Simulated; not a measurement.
# AlBNH+ (doublet): one geometry, many settings

What do other methods and options give for AlBNH+ (doublet) at this geometry, and how long do they take?

Method: the settings change from run to run; program: unnamed code, Gaussian basis.

31 further runs of the same task are left out: 17 that didn't finish, 14 set aside as unsound or not needed.

### 1 What is computed

The geometry is a PBE0/def2-TZVP stationary point (not a proven minimum) of the parent state, kept for this charge and spin.

4 atoms, charge 1, spin multiplicity 2.

Atoms are counted from 1 here; the program's logs count them from 0.

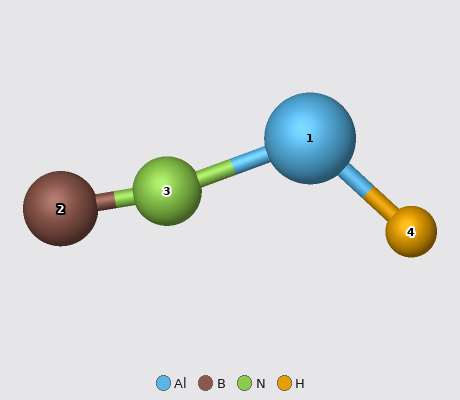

The geometry (aluminium blue, boron brown, nitrogen green, hydrogen amber); atoms are numbered from 1 in the order of the file.

### 2 MRCISD+Q(relaxed)(7,4)/STO-3G

Contents of in.yaml:

```yaml
crystal:
  periodic: [false, false, false]
  atoms:
    - {symbol: Al, position_ang: [0.000000, -0.112718, 1.068961]}
    - {symbol: B, position_ang: [0.000000, 0.026926, -1.950247]}
    - {symbol: N, position_ang: [0.000000, 0.108910, -0.695431]}
    - {symbol: H, position_ang: [0.000000, 1.215105, 1.966973]}
basis:
  gaussian: {orbitals: STO-3G, fitting: {mean_field: def2-universal-jkfit}}
total_charge: 1
magnetization: {spin_polarized: false, initial_magnetization: 1}
hamiltonian: {pseudopotentials: {relativity: none}}
correlation: {method: fic_mrcisd_q_relaxed, electrons: outside_noble_gas, active_space: {window: {electrons: 7, orbitals: 4}}}
```

On the command line:

```bash
dft run in.yaml --threads 1 --pin off --events-out ev --progress --plain --max-ram 2393MiB
```

Standard output:

```text
Functional definition: HF
  name "HF"
  cite "Fock, Z. Phys. 61, 126 (1930) doi:10.1007/BF01340294"
  parent pbe
  exchange = exact_x
  correlation = 0
298 factors; integrals over basis functions are off by at most 7.0e-3 eV
mean field evaluation 1: about -8631.0996 eV, gradient 4.2e1 eV
mean field evaluation 2: about -8633.7448 eV, gradient 3.9e1 eV
mean field evaluation 4: about -8638.4255 eV, gradient 1.1e0 eV
mean field evaluation 8: about -8638.4381 eV, gradient 1.5e-6 eV
mean field evaluation 16: about -8631.5409 eV, gradient 3.0e1 eV
mean field evaluation 32: about -8634.8698 eV, gradient 2.2e-4 eV
mean field -8638.43811023 eV, -317.4567452074 hartree, gradient 1.5e-6 eV, S^2 0.750000; 4 other end points of the search recorded, 0 dependent functions left out
reference -8638.43811023 eV, -317.4567452074 hartree; 13, 12 occupied and 7, 8 virtual orbitals, 298 factors
state -8638.43811023 eV, -317.4567452074 hartree
contracted CI cycle   1: correlation 0.00000000 eV, 0.0000000000 hartree, residual 1.38e1 eV
contracted CI cycle   2: correlation -3.56266163 eV, -0.1309254002 hartree, residual 3.50e0 eV
contracted CI cycle   3: correlation -3.91621672 eV, -0.1439183098 hartree, residual 1.36e0 eV
contracted CI cycle   4: correlation -3.96482596 eV, -0.1457046664 hartree, residual 5.06e-1 eV
contracted CI cycle   5: correlation -3.97087253 eV, -0.1459268740 hartree, residual 2.31e-1 eV
contracted CI cycle   6: correlation -3.97232243 eV, -0.1459801568 hartree, residual 6.96e-2 eV
contracted CI cycle   7: correlation -3.97244940 eV, -0.1459848227 hartree, residual 2.62e-2 eV
contracted CI cycle   8: correlation -3.97246590 eV, -0.1459854292 hartree, residual 1.01e-2 eV
contracted CI cycle   9: correlation -3.97246900 eV, -0.1459855432 hartree, residual 4.22e-3 eV
contracted CI cycle  10: correlation -3.97246949 eV, -0.1459855611 hartree, residual 1.68e-3 eV
contracted CI cycle  11: correlation -3.97246957 eV, -0.1459855640 hartree, residual 6.46e-4 eV
state -8638.43811023 eV, -317.4567452074 hartree; corrected -8642.86855393 eV, -317.6195610102 hartree
WARN: 3 active orbitals are nearly empty or full. The corrections depend on them more than the energy does, and are more stable in an active space without them
Total energy: -8642.86855393 eV, -317.6195610102 hartree
```

Wall time 2 s (1 thread of AMD EPYC, shared host).

From the report: 3 determinants; active occupations 2.00, 2.00, 2.00, 1.00. The report marks this result as in doubt.

### 3 MP2 on UHF/cc-pVDZ

Contents of in.yaml:

```yaml
crystal:
  periodic: [false, false, false]
  atoms:
    - {symbol: Al, position_ang: [0.000000, -0.112718, 1.068961]}
    - {symbol: B, position_ang: [0.000000, 0.026926, -1.950247]}
    - {symbol: N, position_ang: [0.000000, 0.108910, -0.695431]}
    - {symbol: H, position_ang: [0.000000, 1.215105, 1.966973]}
basis:
  gaussian: {orbitals: cc-pVDZ}
total_charge: 1
magnetization: {spin_polarized: true, initial_magnetization: 1}
correlation: {method: mp2, electrons: outside_noble_gas}
output: {forces: true}
```

Launched as before.

Standard output:

```text
Functional definition: HF
  name "HF"
  cite "Fock, Z. Phys. 61, 126 (1930) doi:10.1007/BF01340294"
  parent pbe
  exchange = exact_x
  correlation = 0
493 factors; integrals over basis functions are off by at most 1.2e-3 eV
mean field evaluation 1: about -8731.9714 eV, gradient 4.9e1 eV
mean field evaluation 2: about -8732.0488 eV, gradient 4.9e1 eV
mean field evaluation 4: about -8743.0705 eV, gradient 4.0e0 eV
mean field evaluation 8: about -8743.3190 eV, gradient 3.6e-1 eV
mean field evaluation 16: about -8743.3254 eV, gradient 8.5e-6 eV
mean field evaluation 32: about -8741.1533 eV, gradient 2.4e-6 eV
mean field evaluation 64: about -8741.1641 eV, gradient 1.8e-6 eV
mean field evaluation 96: about -8743.2617 eV, gradient 8.2e-1 eV
mean field evaluation 128: about -8732.6595 eV, gradient 2.8e1 eV
mean field evaluation 160: about -8743.1204 eV, gradient 2.6e0 eV
mean field -8743.32536743 eV, -321.3112808144 hartree, gradient 8.5e-6 eV, S^2 0.779028; 12 other end points of the search recorded, 0 dependent functions left out
7 core orbitals not correlated: weight in the atoms' cores, before any rotation towards them, 1.000 or more for the frozen orbitals, at most 0.000 for the correlated occupied ones
reference -8743.32536743 eV, -321.3112808144 hartree; 6, 5 occupied and 38, 39 virtual orbitals, 493 factors
second order -6.83670199 eV of doubles, -0.00000000 eV of singles
the calculation of the forces begins
Total energy: -8750.16206942 eV, -321.5625249783 hartree
Atom 0 at     0.000000    -0.112718     1.068961 Å, force     0.000000     2.053503    -1.336327 eV/Å
Atom 1 at     0.000000     0.026926    -1.950247 Å, force     0.000000    -0.204806    -2.795449 eV/Å
Atom 2 at     0.000000     0.108910    -0.695431 Å, force    -0.000000    -0.806399     3.607629 eV/Å
Atom 3 at     0.000000     1.215105     1.966973 Å, force    -0.000000    -1.042298     0.524148 eV/Å
Dipole moment:    -0.000000    -0.491761     0.677486 e Å
```

It took 7 s on 1 thread of AMD EPYC, shared host.

From the report: ⟨S²⟩ of the determinant 0.779 (pure doublet: 0.75).

### 4 CCSD on UHF/cc-pVDZ

Edit in.yaml of step 3 so:

```diff
@@ -11,3 +11,5 @@
 magnetization: {spin_polarized: true, initial_magnetization: 1}
-correlation: {method: mp2, electrons: outside_noble_gas}
-output: {forces: true}
+hamiltonian: {pseudopotentials: {relativity: scalar}}
+correlation: {method: ccsd, electrons: outside_noble_gas}
+accuracy: high
+scf: {lower_state_search: off}
```

The command is unchanged.

Standard output:

```text
Functional definition: HF
  name "HF"
  cite "Fock, Z. Phys. 61, 126 (1930) doi:10.1007/BF01340294"
  parent pbe
  exchange = exact_x
  correlation = 0
these checks for a lower state are left out or cut short: stability, starts, cluster_reference, orbital_swaps, neighbouring_geometries, increment
1065 factors; integrals over basis functions are off by at most 3.0e-9 eV
mean field evaluation 1: about -8743.6270 eV, gradient 4.9e1 eV
mean field evaluation 2: about -8743.6993 eV, gradient 4.9e1 eV
mean field evaluation 4: about -8754.7258 eV, gradient 4.0e0 eV
mean field evaluation 8: about -8754.9738 eV, gradient 3.6e-1 eV
mean field evaluation 16: about -8754.9802 eV, gradient 3.6e-6 eV
mean field -8754.98021129 eV, -321.7395884263 hartree, gradient 8.9e-8 eV, S^2 0.779136; 0 other end points of the search recorded, 0 dependent functions left out
7 core orbitals not correlated: weight in the atoms' cores, before any rotation towards them, 1.000 or more for the frozen orbitals, at most 0.000 for the correlated occupied ones
reference -8754.98021129 eV, -321.7395884263 hartree; 6, 5 occupied and 38, 39 virtual orbitals, 1065 factors
second order -6.84065849 eV of doubles, -0.00000000 eV of singles
cycle   1  -6.92267137 eV  change   -8.2e-2 eV  update   9.1e-2
cycle   2  -7.18870240 eV  change   -2.7e-1 eV  update   3.4e-2
cycle   3  -7.29159465 eV  change   -1.0e-1 eV  update   2.1e-2
cycle   4  -7.29693617 eV  change   -5.3e-3 eV  update   8.0e-3
cycle   5  -7.29700593 eV  change   -7.0e-5 eV  update   4.3e-3
cycle   6  -7.29974406 eV  change   -2.7e-3 eV  update   1.9e-3
cycle   7  -7.29997667 eV  change   -2.3e-4 eV  update   9.1e-4
cycle   8  -7.30023929 eV  change   -2.6e-4 eV  update   3.8e-4
cycle   9  -7.30031870 eV  change   -7.9e-5 eV  update   1.9e-4
cycle  10  -7.30023779 eV  change    8.1e-5 eV  update   9.6e-5
cycle  11  -7.30027726 eV  change   -3.9e-5 eV  update   5.2e-5
cycle  12  -7.30026811 eV  change    9.1e-6 eV  update   2.4e-5
cycle  13  -7.30028027 eV  change   -1.2e-5 eV  update   1.3e-5
cycle  14  -7.30028127 eV  change   -1.0e-6 eV  update   5.8e-6
cycle  15  -7.30027871 eV  change    2.6e-6 eV  update   2.9e-6
cycle  16  -7.30027756 eV  change    1.2e-6 eV  update   1.5e-6
cycle  17  -7.30027814 eV  change   -5.8e-7 eV  update   8.1e-7
cycle  18  -7.30027819 eV  change   -5.1e-8 eV  update   4.4e-7
cycle  19  -7.30027839 eV  change   -2.0e-7 eV  update   2.1e-7
cycle  20  -7.30027847 eV  change   -8.4e-8 eV  update   1.1e-7
cycle  21  -7.30027844 eV  change    3.3e-8 eV  update   6.5e-8
cycle  22  -7.30027841 eV  change    3.1e-8 eV  update   4.5e-8
cycle  23  -7.30027842 eV  change   -1.3e-8 eV  update   3.4e-8
cycle  24  -7.30027803 eV  change    3.8e-7 eV  update   1.1e-7
cycle  25  -7.30027803 eV  change    4.9e-9 eV  update   3.7e-8
cycle  26  -7.30027798 eV  change    4.5e-8 eV  update   1.7e-8
cycle  27  -7.30027798 eV  change    5.0e-9 eV  update   8.3e-9
cycle  28  -7.30027798 eV  change    1.7e-9 eV  update   4.0e-9
cycle  29  -7.30027798 eV  change  -1.3e-10 eV  update   1.8e-9
cycle  30  -7.30027798 eV  change  -2.8e-10 eV  update  8.1e-10
Total energy: -8762.28048927 eV, -322.0078686937 hartree
Relativity: scalar
Checks for a lower state left out: stability, starts, cluster_reference, orbital_swaps, neighbouring_geometries, increment
```

It took 7 s on 1 thread of AMD EPYC, shared host.

From the report: ⟨S²⟩ of the determinant 0.779 (pure doublet: 0.75); correlation -7.3003 eV; T1 0.023; largest double amplitude 0.07.

### 5 HF/cc-pVDZ

Edit in.yaml of step 4 so:

```diff
@@ -10,6 +10,6 @@
 total_charge: 1
-magnetization: {spin_polarized: true, initial_magnetization: 1}
-hamiltonian: {pseudopotentials: {relativity: scalar}}
-correlation: {method: ccsd, electrons: outside_noble_gas}
+magnetization: {spin_polarized: false, initial_magnetization: 1}
+hamiltonian: {xc: hf}
 accuracy: high
-scf: {lower_state_search: off}
+scf: {lower_state_search: light}
+output: {forces: true, orbitals: {seedname: orbitals}}
```

Same command.

Standard output:

```text
Functional definition: HF
  name "HF"
  cite "Fock, Z. Phys. 61, 126 (1930) doi:10.1007/BF01340294"
  parent pbe
  exchange = exact_x
  correlation = 0
1065 factors; integrals over basis functions are off by at most 3.0e-9 eV
mean field evaluation 1: about -8732.0552 eV, gradient 6.7e1 eV
mean field evaluation 2: about -8732.1271 eV, gradient 6.6e1 eV
mean field evaluation 4: about -8742.9795 eV, gradient 7.0e0 eV
mean field evaluation 8: about -8743.2526 eV, gradient 4.8e-1 eV
mean field evaluation 16: about -8743.2561 eV, gradient 2.3e-7 eV
mean field evaluation 32: about -8739.9500 eV, gradient 4.8e0 eV
mean field evaluation 64: about -8732.0577 eV, gradient 6.7e1 eV
mean field -8743.25612890 eV, -321.3087363452 hartree, gradient 2.6e-8 eV, S^2 0.750000; 0 other end points of the search recorded, 0 dependent functions left out
the calculation of the forces begins
reference -8743.25612890 eV, -321.3087363452 hartree; 13, 12 occupied and 38, 39 virtual orbitals, 1065 factors
Total energy: -8743.25612890 eV, -321.3087363452 hartree
Atom 0 at     0.000000    -0.112718     1.068961 Å, force    -0.000000     2.493162    -2.238012 eV/Å
Atom 1 at     0.000000     0.026926    -1.950247 Å, force    -0.000000    -0.073274    -0.822304 eV/Å
Atom 2 at     0.000000     0.108910    -0.695431 Å, force     0.000000    -1.175327     2.505336 eV/Å
Atom 3 at     0.000000     1.215105     1.966973 Å, force    -0.000000    -1.244561     0.554980 eV/Å
Dipole moment:    -0.000000    -0.562802     0.659772 e Å
```

Run time: 4 s. Hardware: 1 thread of AMD EPYC, shared host.

### 6 MP2 on ROHF/6-31G*

Edit in.yaml of step 5 so:

```diff
@@ -8,8 +8,6 @@
 basis:
-  gaussian: {orbitals: cc-pVDZ}
+  gaussian: {orbitals: "6-31G*"}
 total_charge: 1
 magnetization: {spin_polarized: false, initial_magnetization: 1}
-hamiltonian: {xc: hf}
-accuracy: high
-scf: {lower_state_search: light}
-output: {forces: true, orbitals: {seedname: orbitals}}
+correlation: {method: mp2, electrons: outside_noble_gas}
+output: {forces: true}
```

The command is unchanged.

Standard output:

```text
Functional definition: HF
  name "HF"
  cite "Fock, Z. Phys. 61, 126 (1930) doi:10.1007/BF01340294"
  parent pbe
  exchange = exact_x
  correlation = 0
476 factors; integrals over basis functions are off by at most 6.1e-4 eV
mean field evaluation 1: about -8731.7617 eV, gradient 6.7e1 eV
mean field evaluation 2: about -8731.8106 eV, gradient 6.7e1 eV
mean field evaluation 4: about -8742.5506 eV, gradient 7.3e0 eV
mean field evaluation 8: about -8742.8319 eV, gradient 5.3e-1 eV
mean field evaluation 16: about -8736.2579 eV, gradient 3.1e1 eV
mean field evaluation 32: about -8739.7161 eV, gradient 6.7e0 eV
mean field evaluation 64: about -8727.3170 eV, gradient 6.8e1 eV
mean field -8742.83652203 eV, -321.2933160771 hartree, gradient 3.0e-6 eV, S^2 0.750000; 4 other end points of the search recorded, 0 dependent functions left out
mean field evaluation 96: about -8734.1901 eV, gradient 2.4e1 eV
mean field evaluation 128: about -8733.1841 eV, gradient 2.8e1 eV
mean field evaluation 160: about -8737.0369 eV, gradient 6.7e0 eV
7 core orbitals not correlated: weight in the atoms' cores, before any rotation towards them, 1.000 or more for the frozen orbitals, at most 0.000 for the correlated occupied ones
reference -8742.83652203 eV, -321.2933160771 hartree; 6, 5 occupied and 38, 39 virtual orbitals, 476 factors
second order -6.77394021 eV of doubles, -0.02352299 eV of singles
the calculation of the forces begins
Total energy: -8749.63398523 eV, -321.5431182422 hartree
Atom 0 at     0.000000    -0.112718     1.068961 Å, force    -0.000000     2.075123    -1.844101 eV/Å
Atom 1 at     0.000000     0.026926    -1.950247 Å, force     0.000000    -0.128752    -2.368516 eV/Å
Atom 2 at     0.000000     0.108910    -0.695431 Å, force    -0.000000    -0.958064     3.680400 eV/Å
Atom 3 at     0.000000     1.215105     1.966973 Å, force    -0.000000    -0.988306     0.532217 eV/Å
Dipole moment:    -0.000000    -0.481273     0.661160 e Å
```

Wall time 4.6 s (1 thread of AMD EPYC, shared host).

### 7 CCSD(T) on ROHF/STO-3G

Edit in.yaml of step 6 so:

```diff
@@ -8,6 +8,7 @@
 basis:
-  gaussian: {orbitals: "6-31G*"}
+  gaussian: {orbitals: STO-3G, point_charges: [{charge: 0.50, position_ang: [3.374, 0.711, 0.758]}]}
 total_charge: 1
 magnetization: {spin_polarized: false, initial_magnetization: 1}
-correlation: {method: mp2, electrons: outside_noble_gas}
+hamiltonian: {pseudopotentials: {relativity: none}}
+correlation: {method: ccsd_t, electrons: valence, diis_vectors: 2}
 output: {forces: true}
```

The command is unchanged.

Standard output:

```text
Functional definition: HF
  name "HF"
  cite "Fock, Z. Phys. 61, 126 (1930) doi:10.1007/BF01340294"
  parent pbe
  exchange = exact_x
  correlation = 0
237 factors; integrals over basis functions are off by at most 5.4e-5 eV
mean field evaluation 1: about -8629.0373 eV, gradient 4.2e1 eV
mean field evaluation 2: about -8629.0582 eV, gradient 4.2e1 eV
mean field evaluation 4: about -8636.3726 eV, gradient 3.5e0 eV
mean field evaluation 8: about -8636.4849 eV, gradient 5.0e-2 eV
mean field evaluation 16: about -8636.3655 eV, gradient 3.5e0 eV
mean field evaluation 32: about -8632.5265 eV, gradient 3.9e-2 eV
mean field evaluation 64: about -8624.3831 eV, gradient 1.1e1 eV
mean field -8636.47852695 eV, -317.3847318501 hartree, gradient 2.7e-6 eV, S^2 0.750000; 0 other end points of the search recorded, 0 dependent functions left out
mean field evaluation 96: about -8636.5392 eV, gradient 1.3e0 eV
mean field evaluation 128: about -8634.4278 eV, gradient 2.3e0 eV
7 core orbitals not correlated: weight in the atoms' cores, before any rotation towards them, 0.999 or more for the frozen orbitals, at most 0.000 for the correlated occupied ones
reference -8636.47852695 eV, -317.3847318501 hartree; 6, 5 occupied and 7, 8 virtual orbitals, 237 factors
second order -3.64061785 eV of doubles, -0.02905956 eV of singles
cycle   1  -3.76268277 eV  change   -9.1e-2 eV  update   1.2e-1
cycle   2  -4.08158898 eV  change   -3.2e-1 eV  update   4.4e-2
cycle   3  -4.21852783 eV  change   -1.4e-1 eV  update   2.6e-2
cycle   4  -4.24340852 eV  change   -2.5e-2 eV  update   9.8e-3
cycle   5  -4.25278486 eV  change   -9.4e-3 eV  update   5.3e-3
cycle   6  -4.25498232 eV  change   -2.2e-3 eV  update   3.2e-3
cycle   7  -4.25534529 eV  change   -3.6e-4 eV  update   1.7e-3
cycle   8  -4.25342994 eV  change    1.9e-3 eV  update   1.0e-3
cycle   9  -4.25341881 eV  change    1.1e-5 eV  update   5.2e-4
cycle  10  -4.25310368 eV  change    3.2e-4 eV  update   2.9e-4
cycle  11  -4.25297980 eV  change    1.2e-4 eV  update   1.9e-4
cycle  12  -4.25292937 eV  change    5.0e-5 eV  update   1.3e-4
cycle  13  -4.25284742 eV  change    8.2e-5 eV  update   8.6e-5
cycle  14  -4.25283722 eV  change    1.0e-5 eV  update   5.7e-5
cycle  15  -4.25280591 eV  change    3.1e-5 eV  update   3.5e-5
cycle  16  -4.25280542 eV  change    4.9e-7 eV  update   2.3e-5
cycle  17  -4.25280082 eV  change    4.6e-6 eV  update   1.6e-5
cycle  18  -4.25280535 eV  change   -4.5e-6 eV  update   1.1e-5
cycle  19  -4.25280452 eV  change    8.3e-7 eV  update   8.3e-6
cycle  20  -4.25280696 eV  change   -2.4e-6 eV  update   6.0e-6
cycle  21  -4.25280663 eV  change    3.2e-7 eV  update   4.1e-6
cycle  22  -4.25280780 eV  change   -1.2e-6 eV  update   2.7e-6
perturbative correction -0.23063908 eV, -0.0084758300 hartree
the calculation of the forces begins
Total energy: -8640.96197384 eV, -317.5494954842 hartree
Atom 0 at     0.000000    -0.112718     1.068961 Å, force    -0.790277     2.917062    -2.091294 eV/Å
Atom 1 at     0.000000     0.026926    -1.950247 Å, force    -0.087455    -0.042554    -1.931991 eV/Å
Atom 2 at     0.000000     0.108910    -0.695431 Å, force     0.247128    -1.229271     4.075952 eV/Å
Atom 3 at     0.000000     1.215105     1.966973 Å, force     0.118807    -1.829555     0.013854 eV/Å
Dipole moment:    -0.045466    -0.463750     0.775777 e Å
```

Wall time 1.7 s (1 thread of AMD EPYC, shared host).

From the report: correlation -4.4834 eV; T1 0.035; largest double amplitude 0.10.

(Continued in part 2 of 2.)
